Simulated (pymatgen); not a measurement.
# X-ray and neutron powder patterns of K₃FeF₆

K₃FeF₆ (space group Fm3̄m, No. 225), with a = 8.762 Å (computed by DFT). Both patterns were computed from this one structure by kinematic theory, for Co Kα radiation (1.7903 Å) and neutrons of 1.5402 Å (nuclear scattering alone). The axis d doesn’t depend on the wavelength, so lines of the same planes stand at the same place.

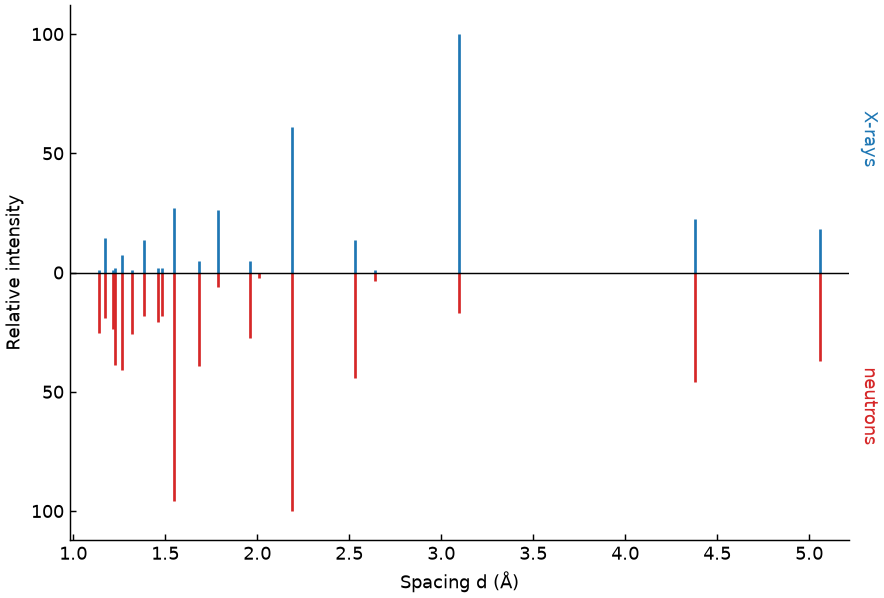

In the range that both cover, (220) (d = 3.098 Å) is the strongest line with X-rays and (400) (d = 2.191 Å) with neutrons. (440) goes from 27 % with X-rays to 96 % with neutrons. (220) goes from 100 % with X-rays to 17 % with neutrons. X-rays scatter from electrons, so Fe with 26 of them outweighs F with 9, and the atoms' scattering falls off towards small d. Neutrons scatter from nuclei, without such a fall-off, and with scattering lengths that have nothing to do with the number of electrons: 9.4 fm for Fe, 3.7 fm for K and 5.7 fm for F. The X-ray pattern was computed with B factors of 1.3 to 1.4 Å², the neutron pattern with the atoms at rest. Both patterns are scaled to their strongest line in the range shown; lines under about 1 % are missing. The run says nothing on whether this crystal structure is the stable one.

Wall times of the underlying runs (pymatgen, K3FeF6), all on 1 thread of Arm Neoverse N1, shared host:

| run | wall time |
| --- | --- |
| X-ray powder pattern | 2.4 s |
| neutron powder pattern | 2.4 s |
